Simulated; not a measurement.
Single-point calculation, with input and output: ZrGeSb (part 1 of 2)

System: ZrGeSb (P4/nmm, 6 atoms in the cell).
Method: DFT, PBE, plane waves, PAW, spin-orbit coupling.

The structure derives from a Materials Project entry. Figures and captions count atoms from 1; the log counts them from 0 in places.

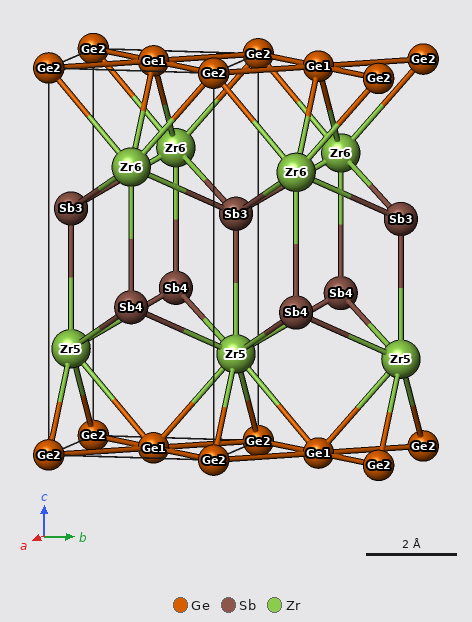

Fig. 1: The structure (ball-and-stick view of the cell of the calculation, repeated 1 × 2 × 1, seen slightly off an axis; atoms are numbered from 1 in the order of the input).

### Input
```yaml
crystal:
  lattice:
    - [3.821628378, 0.0, 0.0]
    - [0.0, 3.821628378, 0.0]
    - [0.0, 0.0, 8.7151498991]
  atoms:
    - { symbol: Ge, position: [0.5, 0.5, 0.0] }
    - { symbol: Ge, position: [0.0, 0.0, 0.0] }
    - { symbol: Sb, position: [0.5, 0.0, 0.61167466] }
    - { symbol: Sb, position: [0.0, 0.5, 0.38832534] }
    - { symbol: Zr, position: [0.5, 0.0, 0.24941071] }
    - { symbol: Zr, position: [0.0, 0.5, 0.75058929] }
  symmetry: { detect: false }
basis:
  ecutwfc: 420
  ecutrho_ratio: 4
kpoints:
  mp_grid: { grid: [8, 8, 4] }
hamiltonian:
  xc: pbe
scf:
  occupations: { method: gaussian, width: 0.05 }
  initial_density: { chi_scale: 0.3 }
output:
  forces: true
  stress: true
  write_density: true
  write_potential: true
  elf: true
  volumetric_format: npy
magnetization:
  noncollinear: true
  spin_orbit: true
```

Hardware: 8 threads of AMD EPYC (Zen 5), 32 GiB of memory available, shared host.

Launch command:
```bash
dft run input.yaml --threads 8 --pin off --max-ram 15360MiB --backend cpu --events-out ev --progress --plain --runs-dir out
```

### What the program printed
```
Engine: dft, x86_64-unknown-linux-gnu
Pseudopotentials: kind: paw_fr
Pseudopotential: Ge, paw_fr, valence charge 14, recommended cutoff 420 eV (normal), Ge.paw#standard-fr
Pseudopotential: Sb, paw_fr, valence charge 15, recommended cutoff 420 eV (normal), Sb.paw#standard-fr
Pseudopotential: Zr, paw_fr, valence charge 12, recommended cutoff 420 eV (normal), Zr.paw#standard-fr
Functional definition: PBE
  parameter kappa = 0.804
  parameter beta = 0.06672455060314922
  exchange = pbe_x(kappa = kappa, mu = beta*pi^2/3)
  correlation = pbe_c(beta = beta)
non-collinear run that drives no moment, with spin-orbit: no starting moment large enough to seed its density (crystal.atoms[].spin), no starting occupations that ask for one, no magnetisation constraint and no magnetic field, so the semilocal B_xc is pinned to zero
Crystal: 6 atoms, lattice volume = 127.283 Å³
Basis set: ecut = 420 eV, 2493 PW (Γ), exchange–correlation on 54×54×120 points (8 copies of the dense FFT grid, shifted against one another)
Bands: 100, of which v1, the nominal top of the filled ones, is band 82 counted from 1 (81 counted from 0)
Symmetry: 1 space group operations
k-points: 256
Projection manifold: j_resolved (fully-relativistic pseudo-atomic orbitals)
Non-local potential: Ge, projectors of the file, l = 0: 2, l = 1: 4, l = 2: 6, l = 3: 2
Non-local potential: Sb, projectors of the file, l = 0: 2, l = 1: 4, l = 2: 4, l = 3: 4
Non-local potential: Zr, projectors of the file, l = 0: 3, l = 1: 4, l = 2: 4, l = 3: 4
PAW form: soft (Blöchl's): semilocal exchange-correlation on the pseudo side does not see the compensation charge
PAW one-centre angular grid: Ge, 590 points (default); XC on 64 Gauss nodes
PAW one-centre angular grid: Sb, 590 points (default); XC on 96 Gauss nodes
PAW one-centre angular grid: Zr, 590 points (default); XC on 64 Gauss nodes
Initial density: superposition of atomic densities (chi_scale 0.3, normalization cell, long waves kept (reshape's long-wave potential 0.04 eV rms))
Initial wavefunctions: pseudopotential atomic-orbital guess
Functional: x = pbe(κ = 0.804, μ = 0.2195149727645171), c = pbe(β = 0.06672455060314922)
SCF iter   1: F=—  HF=-29954.177994 eV  |F-HF|=—  |Δ(HF+E_count)|=         —  Δρ=1.61e-1  dr2=9.63e1  dr2_m=1.67e-8 (ungated)  ethr=3.10e-3  |M|=4.21e-4 ∫|m|=7.13e-4 μB  |m|>n=0.0e0 m-floor=0.0e0 τ_xc=0.0e0  β_m=0.30  ⟨swp⟩=6.0  Hψ=124474  notcnv=0  defer=264
preconditioner: auto → Kerker (q_TF=auto, 2.536 Å⁻¹)  [metal: Δε(μ)=0.007 eV  Ē_g=16.252 eV  σ=0.050 eV  W_gap=0.08  n_scr=38 (ndim 8)  ℏωp=26.7 eV  f_vac=0.000  D(μ)=7.82/eV (n_scr^D=76)]
spin=Noncollinear: Kerker preconditioning applied to the charge; magnetization (m_x, m_y, m_z) channels mix plain (no charge-response kernel on spin).
SCF iter   2: F=—  HF=-29941.937768 eV  |F-HF|=—  |Δ(HF+E_count)|=    1.22e1  Δρ=7.64e-2  dr2=2.32e1  dr2_m=8.75e-9 (ungated)  ethr=3.10e-3  |M|=9.23e-5 ∫|m|=4.11e-4 μB  |m|>n=0.0e0 m-floor=0.0e0 τ_xc=0.0e0  β_m=0.42  ⟨swp⟩=3.1  Hψ=55586  notcnv=0  defer=2680
SCF iter   3: F=—  HF=-29937.567336 eV  |F-HF|=—  |Δ(HF+E_count)|=    4.37e0  Δρ=2.58e-2  dr2=2.63e0  dr2_m=3.32e-9 (ungated)  ethr=3.10e-3  |M|=7.30e-5 ∫|m|=2.86e-4 μB  |m|>n=0.0e0 m-floor=0.0e0 τ_xc=0.0e0  β_m=0.61  ⟨swp⟩=3.3  Hψ=51658  notcnv=0  defer=3000
SCF iter   4: F=—  HF=-29937.031886 eV  |F-HF|=—  |Δ(HF+E_count)|=   5.35e-1  Δρ=1.13e-2  dr2=3.46e-1  dr2_m=4.12e-9 (ungated)  ethr=3.10e-3  |M|=2.16e-5 ∫|m|=1.61e-4 μB  |m|>n=0.0e0 m-floor=0.0e0 τ_xc=0.0e0  β_m=0.71  ⟨swp⟩=3.5  Hψ=37770  notcnv=0  defer=3066
SCF iter   5: F=—  HF=-29936.958221 eV  |F-HF|=—  |Δ(HF+E_count)|=   7.37e-2  Δρ=4.55e-3  dr2=5.27e-2  dr2_m=7.92e-10 (ungated)  ethr=4.22e-4  |M|=9.95e-7 ∫|m|=6.13e-5 μB  |m|>n=0.0e0 m-floor=0.0e0 τ_xc=0.0e0  β_m=0.85  ⟨swp⟩=2.6  Hψ=29627  notcnv=0  defer=3108
SCF iter   6: F=—  HF=-29936.946378 eV  |F-HF|=—  |Δ(HF+E_count)|=   1.18e-2  Δρ=8.76e-4  dr2=1.49e-3  dr2_m=1.60e-10 (ungated)  ethr=6.42e-5  |M|=3.93e-7 ∫|m|=1.46e-5 μB  |m|>n=0.0e0 m-floor=0.0e0 τ_xc=0.0e0  β_m=0.89  ⟨swp⟩=2.7  Hψ=38386  notcnv=0  defer=3108
SCF iter   7: F=—  HF=-29936.946157 eV  |F-HF|=—  |Δ(HF+E_count)|=   2.20e-4  Δρ=3.90e-4  dr2=1.65e-4  dr2_m=2.72e-11 (ungated)  ethr=1.81e-6  |M|=4.71e-7 ∫|m|=2.32e-6 μB  |m|>n=0.0e0 m-floor=0.0e0 τ_xc=0.0e0  β_m=0.75  ⟨swp⟩=2.0  Hψ=34353  notcnv=0  defer=3108
SCF iter   8: F=—  HF=-29936.946005 eV  |F-HF|=—  |Δ(HF+E_count)|=   1.53e-4  Δρ=1.36e-4  dr2=3.15e-5  dr2_m=4.30e-12 (ungated)  ethr=2.01e-7  |M|=4.15e-7 ∫|m|=7.88e-7 μB  |m|>n=0.0e0 m-floor=0.0e0 τ_xc=0.0e0  β_m=0.88  ⟨swp⟩=2.0  Hψ=34392  notcnv=0  defer=3108
SCF iter   9: F=—  HF=-29936.945831 eV  |F-HF|=—  |Δ(HF+E_count)|=   1.74e-4  Δρ=3.12e-5  dr2=2.41e-6  dr2_m=4.60e-13 (ungated)  ethr=3.84e-8  |M|=2.90e-7 ∫|m|=5.67e-7 μB  |m|>n=0.0e0 m-floor=0.0e0 τ_xc=0.0e0  β_m=0.94  ⟨swp⟩=2.0  Hψ=29876  notcnv=0  defer=3108
SCF iter  10: F=—  HF=-29936.945831 eV  |F-HF|=—  |Δ(HF+E_count)|=   3.87e-9  Δρ=1.41e-5  dr2=6.91e-7  dr2_m=3.72e-14 (ungated)  ethr=2.94e-9  |M|=2.74e-7 ∫|m|=4.64e-7 μB  |m|>n=0.0e0 m-floor=0.0e0 τ_xc=0.0e0  β_m=0.97  ⟨swp⟩=2.3  Hψ=31643  notcnv=0  defer=3108
SCF iter  11: F=-29936.945831 eV  HF=-29936.945831 eV  |F-HF|=3.21e-8  |Δ(HF+E_count)|=   9.95e-8  Δρ=3.71e-6  dr2=2.80e-8  dr2_m=1.77e-14 (ungated)  ethr=1.22e-10  |M|=2.83e-13 ∫|m|=2.18e-11 μB  |m|>n=0.0e0 m-floor=0.0e0 τ_xc=0.0e0  ⟨swp⟩=15.1  Hψ=210747  notcnv=0
SCF 1 converged in 11 iterations: F = -29936.945831 eV  dr2 = 2.80e-8
  greatest PAW one-centre occupation: 0.998 electrons in one spin orbital (limit 2), on the Ge atom at site 1 (counted from 0), in its partial waves of l = 2
```

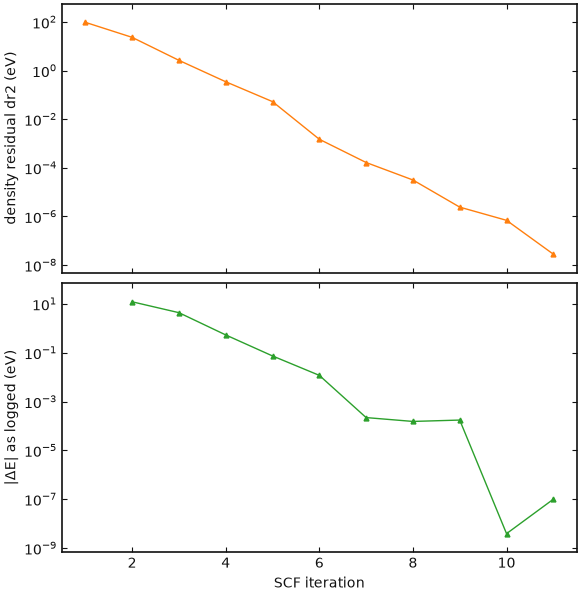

Fig. 2: Convergence of the self-consistent field: density residual dr2 and size of the energy change against the SCF iteration. The residual falls at every step.

```
SCF converged after 11 iterations
Magnetization: |M| = 0.0000 μB,  M = (-0.0000, +0.0000, +0.0000) μB
Absolute magnetization: 0.0000 μB (∫|m|, with the PAW one-centre terms)
  site 0: m = (+0.0000, +0.0000, +0.0000) μB, |m| = 0.0000 μB  (R = 1.11 Å)
  site 1: m = (-0.0000, +0.0000, -0.0000) μB, |m| = 0.0000 μB  (R = 1.11 Å)
  site 2: m = (+0.0000, +0.0000, -0.0000) μB, |m| = 0.0000 μB  (R = 1.22 Å)
  site 3: m = (+0.0000, +0.0000, +0.0000) μB, |m| = 0.0000 μB  (R = 1.22 Å)
  site 4: m = (-0.0000, -0.0000, +0.0000) μB, |m| = 0.0000 μB  (R = 1.19 Å)
  site 5: m = (+0.0000, -0.0000, +0.0000) μB, |m| = 0.0000 μB  (R = 1.19 Å)
Free energy (F): -29936.945831 eV
Harris-Foulkes:  -29936.945831 eV  (|F-HF|=3.21e-8)
Internal energy: -29936.941318 eV  (E = F + TS)
E sigma→0 (E₀):  -29936.943574 eV
Entropy (-TS):   -0.004513 eV (-0.752 meV/atom)
Fermi energy:    13.078471 eV
--- Per-component energies (eV) ---
  E_band       = -601.609474
  E_kinetic    = 1307.816718
  E_local      = -8442.495150  (includes V_loc(G=0)·N_el)
  E_nonlocal   = 1724.079731
  E_hartree    = 3649.423261
  E_xc         = -755.095959
  E_vxc        = -708.809150  (∫ρ·V_xc dr)
  E_paw        = -19108.795810  (= ΣΔE_a)
  E_vpaw       = -1781.042766  (= ΣTr[D̂ρ^β])
  E_aug_tail   = 0.000681  (compensation charges beyond the density's cutoff)
  E_ewald      = -8311.874790
  E_smearing   = -0.004513  (= −TS)
  E_closure    = 0.000000  (closes the sum)
  Σ components = -29936.945831   (vs F -29936.945831, Δ=0.00e0)
--- Forces (eV/Å), atoms counted from 1 ---
  atom   1  Ge    -0.00000001    -0.00000002     0.00000025
  atom   2  Ge    -0.00000004    -0.00000003     0.00000025
  atom   3  Sb     0.00000015    -0.00000012     0.04209848
  atom   4  Sb    -0.00000018     0.00000002    -0.04210004
  atom   5  Zr    -0.00000013     0.00000020     0.04851632
  atom   6  Zr     0.00000028    -0.00000010    -0.04851529
  max |Σ_I F_I| component: 7.34e-8 eV/Å
--- Stress (GPa, compression-positive) ---
        1.151073      -0.000000       0.000000
       -0.000000       1.151073       0.000000
        0.000000       0.000000       0.594963
  P = ⅓ Tr σ = 0.9657 GPa (9.657 kbar)
--- Band table (eV; the first three rows and the last of 256) ---
  k-point 0: bands = ["-35.6052", "-35.6052", "-35.6049", "-35.6049", "-16.0615", "-16.0615", "-16.0520", "-16.0520", "-16.0493", "-16.0493", "-16.0353", "-16.0353", "-14.9922", "-14.9922", "-14.9186", "-14.9186", "-14.8370", "-14.8370", "-14.8045", "-14.8045", "-14.8018", "-14.8018", "-14.7907", "-14.7907", "-14.7560", "-14.7560", "-14.6805", "-14.6805", "-13.1506", "-13.1506", "-13.1294", "-13.1294", "-13.0659", "-13.0659", "-13.0641", "-13.0641", "-11.4439", "-11.4439", "-11.3763", "-11.3763", "-11.3091", "-11.3091", "-11.3006", "-11.3006", "-10.8590", "-10.8590", "-10.8181", "-10.8181", "-10.7368", "-10.7368", "-10.7112", "-10.7112", "-10.7056", "-10.7056", "-10.6847", "-10.6847", "1.3055", "1.3055", "2.4338", "2.4338", "4.3721", "4.3721", "9.3365", "9.3365", "9.4760", "9.4760", "9.9240", "9.9240", "10.7396", "10.7396", "10.7984", "10.7984", "11.7534", "11.7534", "11.8043", "11.8043", "12.0977", "12.0977", "13.4823", "13.4823", "13.5744", "13.5744", "13.6465", "13.6465", "13.8486", "13.8486", "14.4420", "14.4420", "15.1097", "15.1097", "15.1862", "15.1862", "16.0143", "16.0143", "16.3857", "16.3857", "17.6029", "17.6029", "17.8795", "17.8795"]
  k-point 1: bands = ["-35.6052", "-35.6052", "-35.6049", "-35.6049", "-16.0615", "-16.0615", "-16.0520", "-16.0520", "-16.0493", "-16.0493", "-16.0353", "-16.0353", "-14.9929", "-14.9929", "-14.9178", "-14.9178", "-14.8370", "-14.8370", "-14.8045", "-14.8045", "-14.8018", "-14.8018", "-14.7906", "-14.7906", "-14.7557", "-14.7557", "-14.6808", "-14.6808", "-13.1492", "-13.1492", "-13.1308", "-13.1308", "-13.0689", "-13.0689", "-13.0612", "-13.0612", "-11.4439", "-11.4439", "-11.3764", "-11.3764", "-11.3091", "-11.3091", "-11.3006", "-11.3006", "-10.8590", "-10.8590", "-10.8181", "-10.8181", "-10.7368", "-10.7368", "-10.7112", "-10.7112", "-10.7056", "-10.7056", "-10.6848", "-10.6848", "1.4200", "1.4200", "2.1932", "2.1932", "4.5928", "4.5928", "8.7377", "8.7377", "9.3417", "9.3417", "10.7790", "10.7790", "10.8050", "10.8050", "10.8911", "10.8911", "11.6097", "11.6097", "11.7441", "11.7441", "11.9450", "11.9450", "13.6158", "13.6158", "13.7225", "13.7225", "13.7995", "13.7995", "14.0256", "14.0256", "14.1387", "14.1387", "15.1195", "15.1195", "15.1759", "15.1759", "15.8159", "15.8159", "16.1126", "16.1126", "16.9327", "16.9327", "17.7364", "17.7364"]
```

The run behind this (6 atoms in its input) needed 59 s of wall time on 8 threads of AMD EPYC 9R45 (Zen 5). The machine was shared, so the time is rough. The program was a development build.
